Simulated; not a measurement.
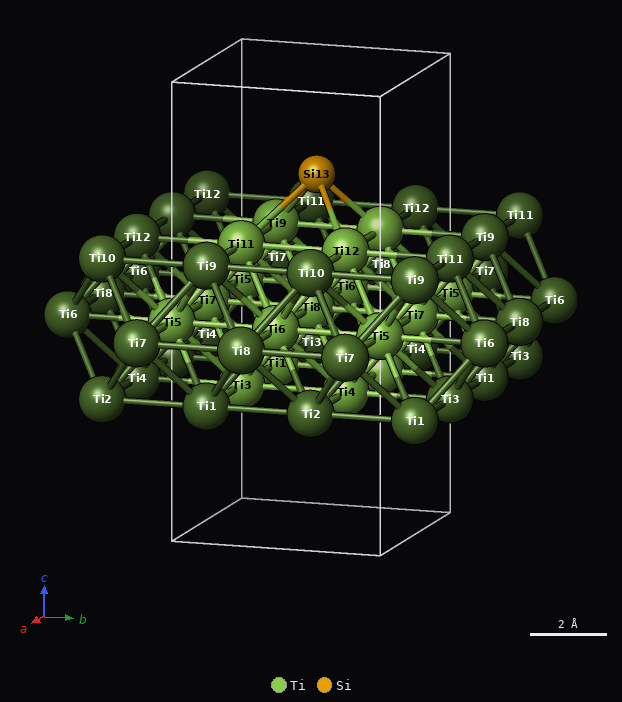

**Figure 1.** The structure as given in the input (ball-and-stick view of the cell of the calculation, with the vacuum cut short, seen slightly off an axis; neighbours outside the cell are drawn fainter; atoms are numbered from 1 in the order of the input). An atom can appear more than once, as a periodic image. Near neighbours in the periodic cell (some may lie outside the picture): Ti has 8 Ti at 2.80 to 2.91 Å; Ti has 12 Ti at 2.80 to 2.91 Å; Ti has 1 Si at 2.37 to 2.91 Å and 8 Ti at 2.80 to 2.91 Å; Si has 4 Ti at 2.37 to 2.91 Å.

**Run report: Ti$_{12}$Si, geometry relaxation (part 1 of 2)**

System: Ti$_{12}$Si (slab, 13 atoms in the cell).
Method: DFT PBE, scalar-relativistic, plane waves, PAW, PAW set soft_1, no spin polarisation.

The structure derives from an entry of the Crystallography Open Database. The input holds or restrains some coordinates. Forces given for the steps count only the free coordinates. Figures and captions count atoms from 1; the log counts them from 0 in places.

## Input
```yaml
crystal:
  lattice:
    - [5.8150893847, 0.0, 0.0]
    - [0.0, 5.8150893847, 0.0]
    - [0.0, 0.0, 19.3059825436]
  atoms:
    - { symbol: Ti, position: [0.25, 0.25, 0.2071896621] }
    - { symbol: Ti, position: [0.25, 0.75, 0.2071896621] }
    - { symbol: Ti, position: [0.75, 0.25, 0.2071896621] }
    - { symbol: Ti, position: [0.75, 0.75, 0.2071896621] }
    - { symbol: Ti, position: [0.0, 0.0, 0.3057583574] }
    - { symbol: Ti, position: [0.0, 0.5, 0.3057583574] }
    - { symbol: Ti, position: [0.5, 0.0, 0.3057583574] }
    - { symbol: Ti, position: [0.5, 0.5, 0.3057583574] }
    - { symbol: Ti, position: [0.25, 0.25, 0.4043297214] }
    - { symbol: Ti, position: [0.25, 0.75, 0.4043297214] }
    - { symbol: Ti, position: [0.75, 0.25, 0.4043297214] }
    - { symbol: Ti, position: [0.75, 0.75, 0.4043297214] }
    - { symbol: Si, position: [0.4166666667, 0.5, 0.4876246195] }
basis:
  ecutwfc: 420
kpoints:
  mp_grid: { grid: [5, 5, 1] }
hamiltonian:
  xc: pbe
  pseudopotentials: { kind: paw, paw: { folder: soft_1 } }
scf:
  occupations: { method: gaussian, width: 0.1 }
output:
  forces: true
  eigenvalues: true
relax:
  adjacent_minimum: "off"
  f_tol: 0.025
  max_steps: 16
  constraints:
    - { sites: [0, 1, 2, 3, 4, 5, 6, 7, 8, 9, 10, 11] }
    - { sites: [12], fix: xy }
efield:
  axis: 3
  dipole_correction: true
  ramp_width: 0.04
```

Hardware: 4 threads of Arm Neoverse V1, 24 GiB of memory available, shared host.

Command:
```bash
dft run input.yaml --threads 4 --pin off --max-ram 12288MiB --backend cpu --events-out ev --progress --plain --runs-dir out
```

## What the program printed
```
Engine: dft, aarch64-unknown-linux-gnu
Pseudopotentials: kind: paw
Pseudopotential: Ti, paw, valence charge 12, recommended cutoff 420 eV (normal), [file]
Pseudopotential: Si, paw, valence charge 4, recommended cutoff 420 eV (normal), [file]
Functional definition: PBE
  parameter kappa = 0.804
  parameter beta = 0.06672455060314922
  exchange = pbe_x(kappa = kappa, mu = beta*pi^2/3)
  correlation = pbe_c(beta = beta)
Crystal: 13 atoms, lattice volume = 652.837 Å³
Basis set: ecut = 420 eV, 12829 PW (Γ), exchange–correlation on 80×80×270 points (8 copies of the dense FFT grid, shifted against one another)
Bands: 89, of which v1, the nominal top of the filled ones, is band 74 counted from 1 (73 counted from 0)
Symmetry: 2 space group operations
Space group: Pm (ITA 6), of the structure as read, at distance tolerance 8.7e-5 Å
k-points: 9 of 25 (time reversal used)
Non-local potential: Ti, projectors of the file, l = 0: 3, l = 1: 2, l = 2: 3, l = 3: 1
Non-local potential: Si, projectors of the file, l = 0: 2, l = 1: 2, l = 2: 1
PAW form: soft (Blöchl's): semilocal exchange-correlation on the pseudo side does not see the compensation charge
PAW one-centre angular grid: Ti, 590 points (default); XC on 64 Gauss nodes
PAW one-centre angular grid: Si, 110 points (default); XC on 64 Gauss nodes
Initial density: superposition of atomic densities (neutral atoms: chi_scale 0, normalization atom)
Initial wavefunctions: pseudopotential atomic-orbital guess
Functional: x = pbe(κ = 0.804, μ = 0.2195149727645171), c = pbe(β = 0.06672455060314922)
SCF iter   1: F=—  HF=-30640.526067 eV  |F-HF|=—  |Δ(HF+E_count)|=         —  Δρ=5.95e-2  dr2=1.60e2  ethr=3.10e-3  p=-0.000 e·Å  D=-5.07e-7 V/Å  ΔV_dip=0.00 eV  dr2_dipole=8.48e-1  V_vac-E_F(+/−)=8.22/8.22 eV  ⟨swp⟩=11.2  Hψ=4042  notcnv=0
efield: sawtooth ramp at fractional position 0.8274 (placed from the atoms, in the widest stretch of the axis that holds none; the zero of the levels goes with the place), width 0.0400; the density the first Hamiltonian is built on has a dipole p = -0.000 e·Å; the dipole correction subtracts the counter field D = -5.07e-7 V/Å, which shifts the + side's vacuum level by +0.00 eV against the − side's; the planar-averaged density in the ramp window peaks in size at 4.1e-7 e/Å³
preconditioner: auto → LDOS  [metal: Δε(μ)=0.020 eV  Ē_g=2.979 eV  σ=0.100 eV  W_gap=0.11  n_scr=92 (ndim 8)  ℏωp=10.5 eV  f_vac=0.544  D(μ)=15.41/eV (n_scr^D=92)  β→1.0]
SCF iter   2: F=—  HF=-30644.695308 eV  |F-HF|=—  |Δ(HF+E_count)|=    4.17e0  Δρ=7.77e-2  dr2=5.07e2  ethr=3.10e-3  p=-1.073 e·Å  D=-2.97e-1 V/Å  ΔV_dip=5.74 eV  dr2_dipole=1.96e2  V_vac-E_F(+/−)=4.61/-1.13 eV  ⟨swp⟩=14.6  Hψ=5639  notcnv=0  defer=60  recentre
SCF iter   3: F=—  HF=-30626.349646 eV  |F-HF|=—  |Δ(HF+E_count)|=    1.83e1  Δρ=2.15e-2  dr2=2.59e1  ethr=3.10e-3  p=-0.229 e·Å  D=-6.34e-2 V/Å  ΔV_dip=1.22 eV  dr2_dipole=1.88e0  V_vac-E_F(+/−)=6.68/5.49 eV  ⟨swp⟩=12.3  Hψ=4023  notcnv=0  defer=29
SCF iter   4: F=—  HF=-30624.614323 eV  |F-HF|=—  |Δ(HF+E_count)|=    1.74e0  Δρ=6.22e-3  dr2=9.39e-1  ethr=3.10e-3  p=0.130 e·Å  D=3.60e-2 V/Å  ΔV_dip=-0.69 eV  dr2_dipole=4.49e-2  V_vac-E_F(+/−)=5.27/5.95 eV  ⟨swp⟩=7.4  Hψ=1687  notcnv=0  defer=27
SCF iter   5: F=—  HF=-30624.502115 eV  |F-HF|=—  |Δ(HF+E_count)|=   1.12e-1  Δρ=3.85e-3  dr2=8.61e-1  ethr=6.34e-4  p=-0.044 e·Å  D=-1.21e-2 V/Å  ΔV_dip=0.23 eV  dr2_dipole=2.27e-1  V_vac-E_F(+/−)=4.96/4.73 eV  ⟨swp⟩=4.7  Hψ=1557  notcnv=0  defer=28
SCF iter   6: F=—  HF=-30624.484771 eV  |F-HF|=—  |Δ(HF+E_count)|=   1.73e-2  Δρ=3.60e-3  dr2=1.44e-1  ethr=5.82e-4  p=-0.197 e·Å  D=-5.46e-2 V/Å  ΔV_dip=1.05 eV  dr2_dipole=1.08e-3  V_vac-E_F(+/−)=4.73/3.68 eV  ⟨swp⟩=3.2  Hψ=968  notcnv=0  defer=24
SCF iter   7: F=—  HF=-30624.477857 eV  |F-HF|=—  |Δ(HF+E_count)|=   6.91e-3  Δρ=8.77e-4  dr2=2.39e-2  ethr=9.74e-5  p=-0.191 e·Å  D=-5.28e-2 V/Å  ΔV_dip=1.02 eV  dr2_dipole=4.28e-3  V_vac-E_F(+/−)=4.72/3.71 eV  ⟨swp⟩=2.3  Hψ=1215  notcnv=0  defer=23
SCF iter   8: F=—  HF=-30624.490084 eV  |F-HF|=—  |Δ(HF+E_count)|=   1.22e-2  Δρ=7.66e-4  dr2=9.70e-3  ethr=1.62e-5  p=-0.149 e·Å  D=-4.13e-2 V/Å  ΔV_dip=0.80 eV  dr2_dipole=1.63e-4  V_vac-E_F(+/−)=4.75/3.95 eV  ⟨swp⟩=2.6  Hψ=1066  notcnv=0  defer=22
SCF iter   9: F=—  HF=-30624.492484 eV  |F-HF|=—  |Δ(HF+E_count)|=   2.40e-3  Δρ=2.71e-4  dr2=1.57e-3  ethr=6.56e-6  p=-0.150 e·Å  D=-4.15e-2 V/Å  ΔV_dip=0.80 eV  dr2_dipole=2.39e-5  V_vac-E_F(+/−)=4.75/3.95 eV  ⟨swp⟩=2.0  Hψ=1016  notcnv=0  defer=22
SCF iter  10: F=—  HF=-30624.492941 eV  |F-HF|=—  |Δ(HF+E_count)|=   4.57e-4  Δρ=1.50e-4  dr2=4.26e-4  ethr=1.06e-6  p=-0.161 e·Å  D=-4.47e-2 V/Å  ΔV_dip=0.86 eV  dr2_dipole=1.74e-4  V_vac-E_F(+/−)=4.74/3.87 eV  ⟨swp⟩=2.6  Hψ=1075  notcnv=0  defer=22
SCF iter  11: F=—  HF=-30624.493250 eV  |F-HF|=—  |Δ(HF+E_count)|=   3.10e-4  Δρ=6.10e-5  dr2=7.22e-5  ethr=2.88e-7  p=-0.166 e·Å  D=-4.60e-2 V/Å  ΔV_dip=0.89 eV  dr2_dipole=4.58e-5  V_vac-E_F(+/−)=4.74/3.85 eV  ⟨swp⟩=2.6  Hψ=1011  notcnv=0  defer=22
SCF iter  12: F=-30624.493310 eV  HF=-30624.493310 eV  |F-HF|=7.13e-10  |Δ(HF+E_count)|=   5.96e-5  Δρ=2.90e-5  dr2=9.93e-6  ethr=1.06e-8  p=-0.169 e·Å  D=-4.69e-2 V/Å  ΔV_dip=0.90 eV  dr2_dipole=1.59e-10  V_vac-E_F(+/−)=4.74/3.83 eV  ⟨swp⟩=24.1  Hψ=5420  notcnv=0
SCF 1 converged in 12 iterations: F = -30624.493310 eV  dr2 = 9.93e-6
  greatest PAW one-centre occupation: 0.999 electrons in one spin orbital (limit 2), on the Ti atom at site 7 (counted from 0), in its partial waves of l = 0
relax step   1: F+E_penalty+E_count = -30624.49330992 eV  Δ(F+E_penalty+E_count) = +0.000e0 eV  max|allowed force component| = 7.003e-1 eV/Å  Δτ_max = 0.0000 Å  (12 SCF iters, dr2 threshold 1.56e-5 eV, accepted)
Initial density: handed on by an earlier stage of this run
Initial wavefunctions: those handed on with the density
iter 1 solved again at ethr=8.89e-5 eV; its pass at ethr=3.10e-3 eV (dr2=1.32e-1 eV) is discarded
SCF iter   1: F=—  HF=-30624.528010 eV  |F-HF|=—  |Δ(HF+E_count)|=         —  Δρ=1.87e-3  dr2=1.31e-1  ethr=8.89e-5  p=-0.169 e·Å  D=-4.69e-2 V/Å  ΔV_dip=0.90 eV  dr2_dipole=2.64e-2  V_vac-E_F(+/−)=4.73/3.83 eV  ⟨swp⟩=1.2  Hψ=2051  notcnv=0  defer=15
efield: sawtooth ramp at fractional position 0.8274 (handed on by an earlier solve), width 0.0400; the density the first Hamiltonian is built on has a dipole p = -0.169 e·Å; the dipole correction subtracts the counter field D = -4.69e-2 V/Å, which shifts the + side's vacuum level by +0.90 eV against the − side's; the planar-averaged density in the ramp window peaks in size at 7.4e-6 e/Å³
preconditioner: auto → LDOS  [metal: Δε(μ)=0.006 eV  Ē_g=2.380 eV  σ=0.100 eV  W_gap=0.03  n_scr=92 (ndim 8)  ℏωp=10.5 eV  f_vac=0.560  D(μ)=29.79/eV (n_scr^D=260)  β→1.0]
SCF iter   2: F=—  HF=-30624.522556 eV  |F-HF|=—  |Δ(HF+E_count)|=   5.45e-3  Δρ=9.60e-4  dr2=1.21e-2  ethr=8.83e-5  p=-0.179 e·Å  D=-4.95e-2 V/Å  ΔV_dip=0.96 eV  dr2_dipole=9.86e-4  V_vac-E_F(+/−)=4.79/3.83 eV  ⟨swp⟩=2.0  Hψ=1005  notcnv=0  defer=15
SCF iter   3: F=—  HF=-30624.522037 eV  |F-HF|=—  |Δ(HF+E_count)|=   5.20e-4  Δρ=4.45e-4  dr2=4.01e-3  ethr=8.15e-6  p=-0.173 e·Å  D=-4.79e-2 V/Å  ΔV_dip=0.93 eV  dr2_dipole=2.01e-4  V_vac-E_F(+/−)=4.76/3.83 eV  ⟨swp⟩=3.0  Hψ=1287  notcnv=0  defer=15
SCF iter   4: F=—  HF=-30624.521676 eV  |F-HF|=—  |Δ(HF+E_count)|=   3.61e-4  Δρ=1.69e-4  dr2=8.12e-4  ethr=2.71e-6  p=-0.174 e·Å  D=-4.83e-2 V/Å  ΔV_dip=0.93 eV  dr2_dipole=7.61e-5  V_vac-E_F(+/−)=4.76/3.83 eV  ⟨swp⟩=2.0  Hψ=988  notcnv=0  defer=15
SCF iter   5: F=—  HF=-30624.521622 eV  |F-HF|=—  |Δ(HF+E_count)|=   5.32e-5  Δρ=4.28e-5  dr2=4.55e-5  ethr=5.48e-7  p=-0.175 e·Å  D=-4.86e-2 V/Å  ΔV_dip=0.94 eV  dr2_dipole=6.97e-6  V_vac-E_F(+/−)=4.77/3.83 eV  ⟨swp⟩=2.0  Hψ=1017  notcnv=0  defer=15
SCF iter   6: F=-30624.521623 eV  HF=-30624.521625 eV  |F-HF|=2.01e-6  |Δ(HF+E_count)|=   2.06e-6  Δρ=1.52e-5  dr2=3.65e-6  ethr=2.07e-8  p=-0.175 e·Å  D=-4.86e-2 V/Å  ΔV_dip=0.94 eV  dr2_dipole=1.87e-7  V_vac-E_F(+/−)=4.77/3.83 eV  ⟨swp⟩=14.1  Hψ=3190  notcnv=0
SCF 2 converged in 6 iterations: F = -30624.521623 eV  dr2 = 3.65e-6
relax step   2: F+E_penalty+E_count = -30624.52162252 eV  Δ(F+E_penalty+E_count) = -2.831e-2 eV  max|allowed force component| = 1.855e-1 eV/Å  Δτ_max = 0.0646 Å  (6 SCF iters, dr2 threshold 3.06e-5 eV, accepted)
SCF iter   1: F=—  HF=-30624.524390 eV  |F-HF|=—  |Δ(HF+E_count)|=         —  Δρ=6.81e-4  dr2=1.79e-2  ethr=1.33e-4  p=-0.175 e·Å  D=-4.86e-2 V/Å  ΔV_dip=0.94 eV  dr2_dipole=3.85e-3  V_vac-E_F(+/−)=4.77/3.83 eV  ⟨swp⟩=1.7  Hψ=1082  notcnv=0  defer=2
efield: sawtooth ramp at fractional position 0.8274 (handed on by an earlier solve), width 0.0400; the density the first Hamiltonian is built on has a dipole p = -0.175 e·Å; the dipole correction subtracts the counter field D = -4.86e-2 V/Å, which shifts the + side's vacuum level by +0.94 eV against the − side's; the planar-averaged density in the ramp window peaks in size at 7.7e-6 e/Å³
preconditioner: auto → LDOS  [metal: Δε(μ)=0.009 eV  Ē_g=2.376 eV  σ=0.100 eV  W_gap=0.05  n_scr=92 (ndim 8)  ℏωp=10.5 eV  f_vac=0.559  D(μ)=29.80/eV (n_scr^D=260)  β→1.0]
SCF iter   2: F=—  HF=-30624.523720 eV  |F-HF|=—  |Δ(HF+E_count)|=   6.71e-4  Δρ=3.24e-4  dr2=1.32e-3  ethr=1.21e-5  p=-0.178 e·Å  D=-4.95e-2 V/Å  ΔV_dip=0.96 eV  dr2_dipole=1.20e-4  V_vac-E_F(+/−)=4.78/3.83 eV  ⟨swp⟩=2.0  Hψ=1137  notcnv=0  defer=2
SCF iter   3: F=—  HF=-30624.523972 eV  |F-HF|=—  |Δ(HF+E_count)|=   2.52e-4  Δρ=1.63e-4  dr2=5.07e-4  ethr=8.93e-7  p=-0.177 e·Å  D=-4.90e-2 V/Å  ΔV_dip=0.95 eV  dr2_dipole=1.64e-5  V_vac-E_F(+/−)=4.77/3.83 eV  ⟨swp⟩=3.0  Hψ=1280  notcnv=0  defer=2
SCF iter   4: F=—  HF=-30624.523919 eV  |F-HF|=—  |Δ(HF+E_count)|=   5.34e-5  Δρ=6.26e-5  dr2=1.01e-4  ethr=3.43e-7  p=-0.177 e·Å  D=-4.91e-2 V/Å  ΔV_dip=0.95 eV  dr2_dipole=8.57e-6  V_vac-E_F(+/−)=4.78/3.83 eV  ⟨swp⟩=2.0  Hψ=1014  notcnv=0  defer=2
SCF iter   5: F=—  HF=-30624.523910 eV  |F-HF|=—  |Δ(HF+E_count)|=   8.30e-6  Δρ=1.84e-5  dr2=7.11e-6  ethr=6.82e-8  p=-0.178 e·Å  D=-4.92e-2 V/Å  ΔV_dip=0.95 eV  dr2_dipole=9.78e-7  V_vac-E_F(+/−)=4.78/3.83 eV  ⟨swp⟩=2.0  Hψ=1016  notcnv=0  defer=2
SCF iter   6: F=-30624.523910 eV  HF=-30624.523911 eV  |F-HF|=1.72e-7  |Δ(HF+E_count)|=   2.35e-7  Δρ=5.73e-6  dr2=4.91e-7  ethr=1.45e-9  p=-0.178 e·Å  D=-4.92e-2 V/Å  ΔV_dip=0.95 eV  dr2_dipole=2.60e-8  V_vac-E_F(+/−)=4.78/3.83 eV  ⟨swp⟩=13.4  Hψ=3253  notcnv=0
SCF 3 converged in 6 iterations: F = -30624.523910 eV  dr2 = 4.91e-7
relax step   3: F+E_penalty+E_count = -30624.52391041 eV  Δ(F+E_penalty+E_count) = -2.288e-3 eV  max|allowed force component| = 1.264e-3 eV/Å  Δτ_max = 0.0251 Å  (6 SCF iters, dr2 threshold 2.15e-6 eV, accepted)
iter 1 solved again at ethr=3.88e-10 eV; its pass at ethr=3.10e-3 eV (dr2=5.74e-7 eV) is discarded
SCF iter   1: F=—  HF=-30624.523511 eV  |F-HF|=—  |Δ(HF+E_count)|=         —  Δρ=5.92e-6  dr2=5.71e-7  ethr=3.88e-10  p=-0.178 e·Å  D=-4.92e-2 V/Å  ΔV_dip=0.95 eV  dr2_dipole=5.07e-8  V_vac-E_F(+/−)=4.78/3.83 eV  ⟨swp⟩=1.0  Hψ=1926  notcnv=0
efield: sawtooth ramp at fractional position 0.8274 (handed on by an earlier solve), width 0.0400; the density the first Hamiltonian is built on has a dipole p = -0.178 e·Å; the dipole correction subtracts the counter field D = -4.92e-2 V/Å, which shifts the + side's vacuum level by +0.95 eV against the − side's; the planar-averaged density in the ramp window peaks in size at 7.7e-6 e/Å³
preconditioner: auto → LDOS  [metal: Δε(μ)=0.007 eV  Ē_g=2.377 eV  σ=0.100 eV  W_gap=0.04  n_scr=92 (ndim 8)  ℏωp=10.5 eV  f_vac=0.559  D(μ)=29.81/eV (n_scr^D=260)  β→1.0]
SCF iter   2: F=—  HF=-30624.523911 eV  |F-HF|=—  |Δ(HF+E_count)|=   3.99e-4  Δρ=5.09e-6  dr2=3.08e-7  ethr=3.86e-10  p=-0.178 e·Å  D=-4.92e-2 V/Å  ΔV_dip=0.95 eV  dr2_dipole=1.67e-8  V_vac-E_F(+/−)=4.78/3.83 eV  ⟨swp⟩=2.1  Hψ=1185  notcnv=0
SCF iter   3: F=—  HF=-30624.523911 eV  |F-HF|=—  |Δ(HF+E_count)|=   3.93e-8  Δρ=2.75e-6  dr2=1.08e-7  ethr=2.08e-10  p=-0.178 e·Å  D=-4.92e-2 V/Å  ΔV_dip=0.95 eV  dr2_dipole=6.94e-9  V_vac-E_F(+/−)=4.78/3.83 eV  ⟨swp⟩=2.0  Hψ=1062  notcnv=0
SCF iter   4: F=-30624.523911 eV  HF=-30624.523911 eV  |F-HF|=1.49e-8  |Δ(HF+E_count)|=   1.83e-8  Δρ=1.17e-6  dr2=2.63e-8  ethr=6.76e-11  p=-0.178 e·Å  D=-4.92e-2 V/Å  ΔV_dip=0.95 eV  dr2_dipole=3.42e-9  V_vac-E_F(+/−)=4.78/3.83 eV  ⟨swp⟩=4.9  Hψ=2383  notcnv=0
SCF 4 converged in 4 iterations: F = -30624.523911 eV  dr2 = 2.63e-8
relax step   4: F+E_penalty+E_count = -30624.52391080 eV  Δ(F+E_penalty+E_count) = -3.835e-7 eV  max|allowed force component| = 1.456e-3 eV/Å  Δτ_max = 0.0000 Å  (4 SCF iters, accepted)
```

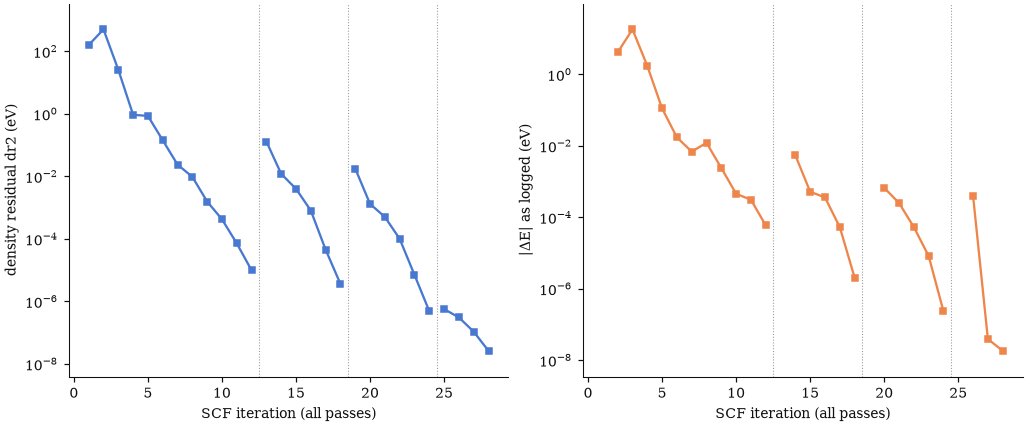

**Figure 2.** Convergence of the self-consistent field: density residual dr2 and size of the energy change against the SCF iteration. The dotted lines part the SCF passes of the relaxation: geometry steps, rejected trials and re-solves on a re-selected basis. The passes take 12, 6, 6 and 4 iterations.

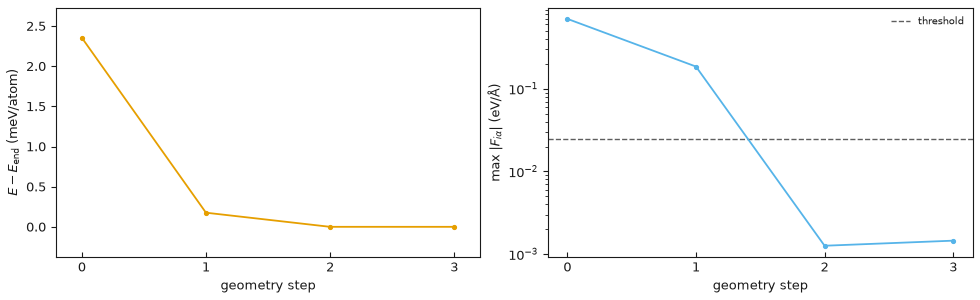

**Figure 3.** Progress of the restrained relaxation, step by step (the first geometry is step 0 here and step 1 in the log).

Time and hardware: the PBE relaxation behind this (13 atoms in its input) took 70 s on 4 threads of Arm Neoverse V1. The machine was shared, so the time is rough. The program was a development build.
